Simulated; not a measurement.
## Field-gradient calculation, with input and output: NbSi$_{11}$O$_{24}$ (part 1 of 3)

The run: field-gradient calculation of NbSi$_{11}$O$_{24}$ (defect cell, 36 atoms in the cell). Method and program: DFT, PBE, dispersion d3bjatm, plane waves, PAW, spin-polarised.

Figures and captions count atoms from 1; the log counts them from 0 in places.

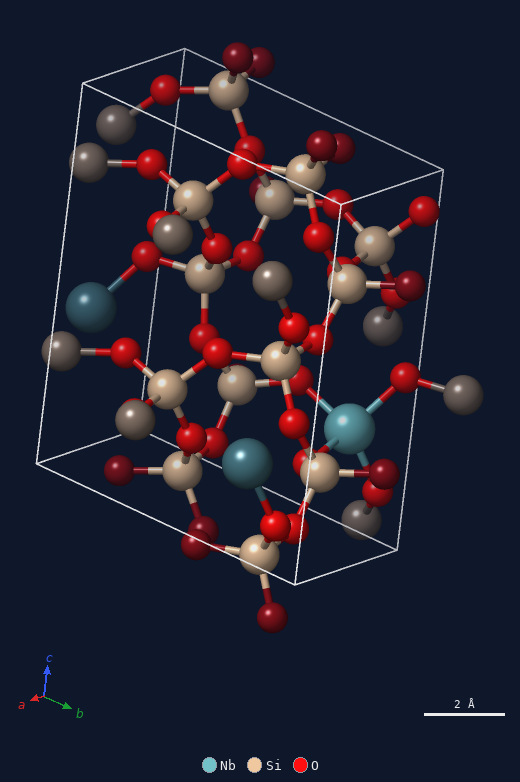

**Figure 1.** The structure as given in the input (ball-and-stick view of the reduced cell, seen slightly off an axis; neighbours outside the cell are drawn fainter).

**Results in brief**

- outcome: converged
- electrons treated: 201
- free energy: −25207.6203 eV
- Fermi energy: 7.523 eV
- gap on the k-point mesh: 0.95 eV
- net moment of the cell: 1.00 μB
- integrated absolute moment: 1.06 μB
- pressure: 1.73 GPa
- field gradient V_zz (10²¹ V/m²): Nb −5.37, Si −0.89, Si 0.97, Si −0.53, Si −0.91, Si 0.82, Si −0.95, Si −0.47 (the first 8 of 36 sites)
- largest force (length of the vector): 0.021 eV/Å
- hardware: 4 threads of AMD EPYC (Zen 5), 32 GiB of memory available, shared host
- wall time: 53 s (CPU time 3.5 min)
- peak memory: 2.7 GiB

Settings chosen away from the usual ones: hamiltonian.dispersion = "d3bjatm", scf.convergence.dr2_threshold = 1e-11. Warnings of the run: the field gradients leave out spin–orbit coupling.

**Input file**
```yaml
crystal:
  lattice:
    - [-7.3737, 4.2572076799, 5.4091]
    - [7.3737, -4.2572076799, 5.4091]
    - [2.4579, 4.2572076799, -5.4091]
  atoms:
    - { symbol: Nb, position: [0.1670081006, 0.4480288531, 0.2790625258], spin: 1.0 }
    - { symbol: Si, position: [0.6739595966, 0.9425232401, 0.2784149423] }
    - { symbol: Si, position: [0.6606859183, 0.4306772186, 0.7581854197] }
    - { symbol: Si, position: [0.1586215303, 0.9220901023, 0.7595482667] }
    - { symbol: Si, position: [0.5775709342, 0.3206861762, 0.2506854304] }
    - { symbol: Si, position: [0.0995933028, 0.8184929624, 0.2611644354] }
    - { symbol: Si, position: [0.1107686345, 0.3318654208, 0.7596738593] }
    - { symbol: Si, position: [0.6314463177, 0.8699792158, 0.7986661643] }
    - { symbol: Si, position: [0.2267991067, 0.2125743671, 0.4452581577] }
    - { symbol: Si, position: [0.7247607722, 0.7267912439, 0.4586885246] }
    - { symbol: Si, position: [0.7308811719, 0.2484537428, 0.9824921794] }
    - { symbol: Si, position: [0.2372731741, 0.7283012411, 0.9679678838] }
    - { symbol: O, position: [0.6305860884, 0.5009745559, 0.2598585019] }
    - { symbol: O, position: [0.1651992439, 0.0016736764, 0.2734711776] }
    - { symbol: O, position: [0.1651245971, 0.513047312, 0.7667178828] }
    - { symbol: O, position: [0.7155929953, 0.065027044, 0.8332293456] }
    - { symbol: O, position: [0.466207757, 0.4011866209, 0.6451228952] }
    - { symbol: O, position: [0.9624440277, 0.88754599, 0.6386385527] }
    - { symbol: O, position: [0.9669685304, 0.4508821674, 0.2312506949] }
    - { symbol: O, position: [0.4782067247, 0.9106984437, 0.1724400243] }
    - { symbol: O, position: [0.6989963539, 0.4060076268, 0.5558565469] }
    - { symbol: O, position: [0.2031860015, 0.9007845537, 0.5631933725] }
    - { symbol: O, position: [0.2369222801, 0.4211000444, 0.0673663363] }
    - { symbol: O, position: [0.7192144012, 0.9255564518, 0.0838056463] }
    - { symbol: O, position: [0.1020332829, 0.2229638437, 0.2367343988] }
    - { symbol: O, position: [0.6265153769, 0.7660177739, 0.2760102583] }
    - { symbol: O, position: [0.6170275846, 0.2584511509, 0.765381857] }
    - { symbol: O, position: [0.1258133255, 0.7591703708, 0.7826758116] }
    - { symbol: O, position: [0.6871533141, 0.758817686, 0.6635112449] }
    - { symbol: O, position: [0.1737019125, 0.2289276281, 0.6312354679] }
    - { symbol: O, position: [0.174845187, 0.7251776556, 0.1433214494] }
    - { symbol: O, position: [0.6380748049, 0.2179045804, 0.1151409681] }
    - { symbol: O, position: [0.3911961705, 0.72477455, 0.5956968555] }
    - { symbol: O, position: [0.8708503919, 0.1653465266, 0.5804164732] }
    - { symbol: O, position: [0.8571423203, 0.6516135478, 0.0594542746] }
    - { symbol: O, position: [0.3387211858, 0.146978833, 0.0596621744] }
magnetization:
  spin_polarized: true
kpoints:
  mp_grid: { grid: [3, 3, 4] }
scf:
  occupations: { method: fermi_dirac, width: 0.01 }
  convergence: { dr2_threshold: 1.0e-11 }
hamiltonian:
  xc: pbe
  pseudopotentials: { kind: paw }
  dispersion: d3bjatm
output:
  forces: true
  stress: true
  populations: true
  efg:
    quadrupole_moments_barn: { Nb: -0.32, O: -0.02558 }
    contact_densities: true
```

Command:
```bash
dft run input.yaml --threads 4 --pin off --max-ram 10240MiB --backend cpu --events-out ev --progress --plain --runs-dir out
```

**Log**
```
Nb: output.efg is read without spin–orbit coupling, which moves field gradients at and beside such atoms by some per cent and up to a factor of two; PAW files take it under magnetization.noncollinear and magnetization.spin_orbit
Engine: dft, x86_64-unknown-linux-gnu
Pseudopotentials: kind: paw
Pseudopotential: Nb, paw, valence charge 13, recommended cutoff 420 eV (normal), Nb.paw
Pseudopotential: Si, paw, valence charge 4, recommended cutoff 420 eV (normal), Si.paw
Pseudopotential: O, paw, valence charge 6, recommended cutoff 420 eV (normal), O.paw
Functional definition: PBE
  parameter kappa = 0.804
  parameter beta = 0.06672455060314922
  exchange = pbe_x(kappa = kappa, mu = beta*pi^2/3)
  correlation = pbe_c(beta = beta)
Crystal: 36 atoms, lattice volume = 452.798 Å³
Basis set: ecut = 420 eV, 8907 PW (Γ), exchange–correlation on 144×144×100 points (8 copies of the dense FFT grid, shifted against one another)
Bands: 137, of which v1, the nominal top of the filled ones, is band 101 counted from 1 (100 counted from 0)
Symmetry: 1 space group operations
Space group: P1 (ITA 1), of the structure as read, at distance tolerance 7.7e-5 Å
Magnetic group: BNS 1.1 (UNI 1), of the structure as read, at distance tolerance 7.7e-5 Å
k-points: 19 of 36 (time reversal used)
Non-local potential: Nb, projectors of the file, l = 0: 3, l = 1: 2, l = 2: 2, l = 3: 1
Non-local potential: Si, projectors of the file, l = 0: 2, l = 1: 2, l = 2: 2
Non-local potential: O, projectors of the file, l = 0: 2, l = 1: 2, l = 2: 1
PAW form: soft (Blöchl's): semilocal exchange-correlation on the pseudo side does not see the compensation charge
PAW one-centre angular grid: Nb, 590 points (default); XC on 64 Gauss nodes
PAW one-centre angular grid: Si, 110 points (default); XC on 64 Gauss nodes
PAW one-centre angular grid: O, 110 points (default); XC on 64 Gauss nodes
Initial density: superposition of atomic densities (chi_scale 0.1, normalization cell, long waves kept (reshape's long-wave potential 0.37 eV rms))
Starting moments: Σ|m| = 1 μB on 1 of 36 sites
Initial wavefunctions: pseudopotential atomic-orbital guess
Functional: x = pbe(κ = 0.804, μ = 0.2195149727645171), c = pbe(β = 0.06672455060314922)
SCF iter   1: F=—  HF=-25225.697038 eV  |F-HF|=—  |Δ(HF+E_count)|=         —  Δρ=6.16e-2 (↑6.16e-2 ↓6.05e-2)  dr2=6.30e1  dr2_m=1.79e-1  M=1.000 μB ∫|m|=1.071 μB  β_m=0.30  ethr=3.10e-3  ⟨swp⟩=6.6  Hψ=21881  notcnv=0  defer=612
Mixer restart at iter 1: flushing history
preconditioner: auto → Resta (q_TF=auto, 2.383 Å⁻¹)  ε∞=3.1  [insulator: Δε(μ)=0.316 eV  Ē_g=16.873 eV  σ=0.010 eV  W_gap=1.00  n_scr=104 (ndim 8)  ℏωp=24.2 eV  f_vac=0.007  D(μ)=0.00/eV (n_scr^D=0)  ε∞_Penn≈3.1]
spin=Collinear: Resta preconditioning applied to the charge; magnetization (m = ρ↑ − ρ↓) channel mixes plain (no charge-response kernel on spin).
SCF iter   2: F=—  HF=-25211.037160 eV  |F-HF|=—  |Δ(HF+E_count)|=    1.47e1  Δρ=3.01e-2 (↑3.01e-2 ↓2.91e-2)  dr2=1.55e1  dr2_m=8.58e-2  M=1.000 μB ∫|m|=1.069 μB  β_m=0.42  ethr=3.10e-3  ⟨swp⟩=3.0  Hψ=9915  notcnv=0  defer=1176
SCF iter   3: F=—  HF=-25207.546666 eV  |F-HF|=—  |Δ(HF+E_count)|=    3.49e0  Δρ=1.28e-2 (↑1.28e-2 ↓1.25e-2)  dr2=1.64e0  dr2_m=1.43e-2  M=1.000 μB ∫|m|=1.064 μB  β_m=0.65  ethr=3.10e-3  ⟨swp⟩=3.0  Hψ=9108  notcnv=0  defer=1176
SCF iter   4: F=—  HF=-25207.587305 eV  |F-HF|=—  |Δ(HF+E_count)|=   4.06e-2  Δρ=2.18e-3 (↑2.11e-3 ↓2.18e-3)  dr2=6.74e-2  dr2_m=1.52e-4  M=1.000 μB ∫|m|=1.056 μB  β_m=0.71  ethr=8.17e-4  ⟨swp⟩=3.2  Hψ=9521  notcnv=0  defer=1184
SCF iter   5: F=—  HF=-25207.615234 eV  |F-HF|=—  |Δ(HF+E_count)|=   2.79e-2  Δρ=1.03e-3 (↑1.03e-3 ↓9.84e-4)  dr2=1.62e-2  dr2_m=1.39e-5  M=1.000 μB ∫|m|=1.054 μB  β_m=0.66  ethr=3.36e-5  ⟨swp⟩=2.0  Hψ=8317  notcnv=0  defer=1184
SCF iter   6: F=—  HF=-25207.617785 eV  |F-HF|=—  |Δ(HF+E_count)|=   2.55e-3  Δρ=3.65e-4 (↑3.56e-4 ↓3.65e-4)  dr2=1.82e-3  dr2_m=8.53e-6  M=1.000 μB ∫|m|=1.054 μB  β_m=0.80  ethr=8.04e-6  ⟨swp⟩=2.2  Hψ=8330  notcnv=0  defer=1184
SCF iter   7: F=—  HF=-25207.620138 eV  |F-HF|=—  |Δ(HF+E_count)|=   2.35e-3  Δρ=1.21e-4 (↑1.20e-4 ↓1.21e-4)  dr2=2.35e-4  dr2_m=2.62e-7  M=1.000 μB ∫|m|=1.053 μB  β_m=0.76  ethr=9.07e-7  ⟨swp⟩=2.0  Hψ=8202  notcnv=0  defer=1184
SCF iter   8: F=—  HF=-25207.620264 eV  |F-HF|=—  |Δ(HF+E_count)|=   1.26e-4  Δρ=5.02e-5 (↑5.02e-5 ↓4.94e-5)  dr2=3.91e-5  dr2_m=5.06e-8  M=1.000 μB ∫|m|=1.053 μB  β_m=0.71  ethr=1.17e-7  ⟨swp⟩=2.0  Hψ=8233  notcnv=0  defer=1184
SCF iter   9: F=—  HF=-25207.620315 eV  |F-HF|=—  |Δ(HF+E_count)|=   5.16e-5  Δρ=1.53e-5 (↑1.53e-5 ↓1.53e-5)  dr2=3.56e-6  dr2_m=5.92e-9  M=1.000 μB ∫|m|=1.053 μB  β_m=0.74  ethr=1.95e-8  ⟨swp⟩=2.0  Hψ=8113  notcnv=0  defer=1184
SCF iter  10: F=—  HF=-25207.620319 eV  |F-HF|=—  |Δ(HF+E_count)|=   3.41e-6  Δρ=9.84e-6 (↑9.84e-6 ↓9.75e-6)  dr2=1.46e-6  dr2_m=1.42e-9  M=1.000 μB ∫|m|=1.053 μB  β_m=0.67  ethr=1.77e-9  ⟨swp⟩=2.0  Hψ=8166  notcnv=0  defer=1184
SCF iter  11: F=—  HF=-25207.620319 eV  |F-HF|=—  |Δ(HF+E_count)|=   5.46e-7  Δρ=2.04e-6 (↑2.00e-6 ↓2.04e-6)  dr2=6.51e-8  dr2_m=1.77e-10  M=1.000 μB ∫|m|=1.053 μB  β_m=0.71  ethr=7.29e-10  ⟨swp⟩=2.0  Hψ=8103  notcnv=0  defer=1184
SCF iter  12: F=—  HF=-25207.620320 eV  |F-HF|=—  |Δ(HF+E_count)|=   9.53e-8  Δρ=9.72e-7 (↑9.72e-7 ↓9.14e-7)  dr2=1.30e-8  dr2_m=2.75e-11  M=1.000 μB ∫|m|=1.053 μB  β_m=0.71  ethr=3.24e-11  ⟨swp⟩=2.0  Hψ=8001  notcnv=0  defer=1184
SCF iter  13: F=—  HF=-25207.620320 eV  |F-HF|=—  |Δ(HF+E_count)|=   8.68e-9  Δρ=2.41e-7 (↑2.41e-7 ↓2.40e-7)  dr2=9.11e-10  dr2_m=4.58e-12  M=1.000 μB ∫|m|=1.053 μB  β_m=0.78  ethr=6.46e-12  ⟨swp⟩=2.0  Hψ=8756  notcnv=0  defer=1184
SCF iter  14: F=—  HF=-25207.620320 eV  |F-HF|=—  |Δ(HF+E_count)|=   1.58e-9  Δρ=1.10e-7 (↑1.09e-7 ↓1.10e-7)  dr2=1.87e-10  dr2_m=4.72e-13  M=1.000 μB ∫|m|=1.053 μB  β_m=0.76  ethr=1.00e-12  ⟨swp⟩=2.3  Hψ=8121  notcnv=0  defer=1184
SCF iter  15: F=—  HF=-25207.620320 eV  |F-HF|=—  |Δ(HF+E_count)|=  8.37e-11  Δρ=7.08e-8 (↑6.72e-8 ↓7.08e-8)  dr2=7.30e-11  dr2_m=9.98e-14  M=1.000 μB ∫|m|=1.053 μB  β_m=0.68  ethr=1.00e-12  ⟨swp⟩=1.0  Hψ=5206  notcnv=0  defer=1184
SCF iter  16: F=-25207.620320 eV  HF=-25207.620320 eV  |F-HF|=3.64e-12  |Δ(HF+E_count)|=    0.00e0  Δρ=2.56e-8 (↑2.56e-8 ↓2.46e-8)  dr2=9.13e-12  dr2_m=1.07e-14  M=1.000 μB ∫|m|=1.053 μB  ethr=1.00e-12  ⟨swp⟩=14.6  Hψ=35685  notcnv=0
SCF 1 converged in 16 iterations: F = -25207.620320 eV  dr2 = 9.13e-12
  greatest PAW one-centre occupation: 0.999 electrons in one spin orbital (limit 2), on the Nb atom at site 0 (counted from 0), in its partial waves of l = 0
```

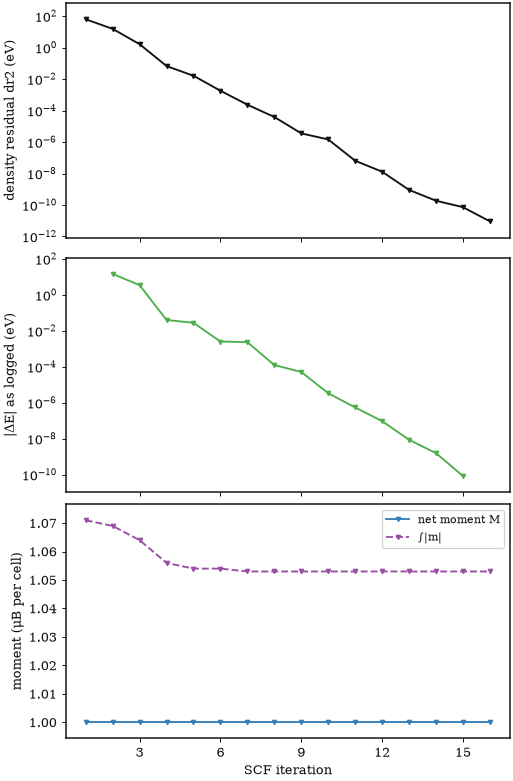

**Figure 2.** Convergence of the self-consistent field: density residual dr2, size of the energy change and magnetic moment against the SCF iteration. The residual falls at every step. The net moment stays at 1.0 μB per cell.

```
SCF converged after 16 iterations
Magnetization: 1.0000 μB (101.0000 up, 100.0000 down)
Absolute magnetization: 1.0581 μB (∫|ρ↑−ρ↓|, with the PAW one-centre terms)
Spin contamination: 0.0019 ħ² per cell (⟨S²⟩ above its minimum at these occupations)
Per-site moments (μB) at R_I (Å): [(0.36987528912850726, 0.7844854692677118), (9.737224675637514e-5, 0.6707082280794417), (6.848768879665795e-5, 0.6691253555198089), (1.2042417250133376e-5, 0.6651432006549646), (1.275026816004625e-5, 0.6683692949791769), (3.9116449608776096e-5, 0.6692107920547296), (0.0010867511319900432, 0.6679484112958738), (0.0006795704892714871, 0.6682940563954579), (0.0012582088669172353, 0.6684380724055747), (-6.589265325301613e-8, 0.666190338122417), (0.0003719801458670179, 0.6681648433052432), (5.301416887651799e-5, 0.6675596561255458), (0.0002859543814588839, 0.6703801178250629), (-0.0001648119090219503, 0.6684380724055747), (0.0015876931584715643, 0.675358095773704), (0.0012520509754842806, 0.6726934150373219), (0.0013893311141836909, 0.67050923755466), (0.00011803743822260678, 0.6651432006549646), (0.020431211002762132, 0.669091854909271), (4.611926372083307e-5, 0.6717753992213776), (9.3732691631862e-5, 0.668760765737962), (7.717781728389683e-5, 0.6692107920547296), (0.011153286270989443, 0.6697146719597473), (0.0005770692712706923, 0.6687222821062554), (0.010945567758446607, 0.6695164043876127), (0.00020124529251973558, 0.6681843330150808), (0.0003239380230431142, 0.6684994367290621), (0.00027743506818740524, 0.6675596561255458), (0.0005048867704929639, 0.6709832135432852), (-0.0003233950294787844, 0.6679484112958738), (0.0016077483794399747, 0.6761503724263306), (-2.2165752497798674e-5, 0.6681648433052432), (0.022190094464308325, 0.6682940563954579), (0.0016641264969077456, 0.6725317385140235), (-2.5919164334852282e-5, 0.6691253555198089), (0.00014735543143304665, 0.6683692949791769)]
Free energy (F): -25207.620320 eV
Harris-Foulkes:  -25207.620320 eV  (|F-HF|=3.64e-12)
Internal energy: -25207.620320 eV  (E = F + TS)
E sigma→0 (E₀):  -25207.620320 eV
Fermi energy:    7.523385 eV
--- Per-component energies (eV) ---
  E_band       = -936.617371
  E_kinetic    = 5169.502006
  E_local      = -12676.408452  (includes V_loc(G=0)·N_el)
  E_nonlocal   = 1535.518438
  E_hartree    = 4531.443470
  E_xc         = -2570.185971
  E_vxc        = -3009.315079  (∫ρ·V_xc dr)
  E_paw        = -12530.883763  (= ΣΔE_a)
  E_vpaw       = -1018.862979  (= ΣTr[D̂ρ^β])
  E_aug_tail   = 0.061710  (compensation charges beyond the density's cutoff)
  E_ewald      = -8661.512209
  E_disp       = -5.155548  (pairwise vdW)
  E_smearing   = -0.000000  (= −TS)
  E_closure    = -0.000000  (closes the sum)
  Σ components = -25207.620320   (vs F -25207.620320, Δ=0.00e0)
--- Forces (eV/Å), atoms counted from 1 ---
  atom   1  Nb    -0.00263468     0.01736563     0.00760226
  atom   2  Si     0.00670782    -0.00285573     0.00268734
  atom   3  Si     0.00454145     0.00360839     0.00191281
  atom   4  Si     0.00091095     0.00056022    -0.00116275
  atom   5  Si    -0.00720611    -0.00097141    -0.00225383
  atom   6  Si     0.00859516     0.00402945    -0.00108748
  atom   7  Si    -0.01266590     0.00208582    -0.00290302
  atom   8  Si    -0.00212574     0.00424791     0.00914730
  atom   9  Si     0.00041581    -0.00194281    -0.00643442
  atom  10  Si    -0.00491998    -0.00114540     0.00378196
  atom  11  Si     0.00207558    -0.01363533    -0.01575605
  atom  12  Si     0.00056211    -0.00510244     0.00592982
  atom  13  O     -0.00792422    -0.00534993     0.00523729
  atom  14  O     -0.00553446    -0.00328618     0.00688877
  atom  15  O     -0.00405947    -0.00520959     0.00187497
  atom  16  O     -0.00326264    -0.00176127     0.00543578
  atom  17  O      0.00737119     0.00023243     0.00089357
  atom  18  O      0.00642459    -0.00058671     0.00717939
  atom  19  O      0.01247550    -0.00040905    -0.00753568
  atom  20  O      0.00708022     0.00040722     0.00276251
  atom  21  O     -0.00418708     0.00259989     0.00450715
  atom  22  O     -0.00281217     0.00598973     0.00235010
  atom  23  O     -0.00222171     0.00081578     0.00714030
  atom  24  O     -0.00277113     0.00266580     0.00388874
  atom  25  O     -0.00466195    -0.00840241    -0.00479908
  atom  26  O      0.00073687    -0.00658145    -0.00535405
  atom  27  O     -0.00934480    -0.00345363    -0.00342135
  atom  28  O     -0.00325525    -0.00518885    -0.00375036
  atom  29  O     -0.00147766     0.01154467    -0.00502812
  atom  30  O      0.00079934     0.00749536    -0.00467224
  atom  31  O     -0.00504822     0.00428426    -0.00546746
  atom  32  O     -0.00430111    -0.00084180    -0.00283977
  atom  33  O      0.00902925    -0.00718757    -0.00032609
  atom  34  O      0.00861183     0.00316071    -0.00088939
  atom  35  O      0.00581090     0.00111047    -0.00224014
  atom  36  O      0.00826788     0.00170698    -0.00330083
  max |Σ_I F_I| component: 2.17e-6 eV/Å
--- Stress (GPa, compression-positive) ---
        0.695753      -0.242065      -0.272305
       -0.242064       1.928307       0.549158
       -0.272305       0.549166       2.559780
  P = ⅓ Tr σ = 1.7279 GPa (17.279 kbar)
```
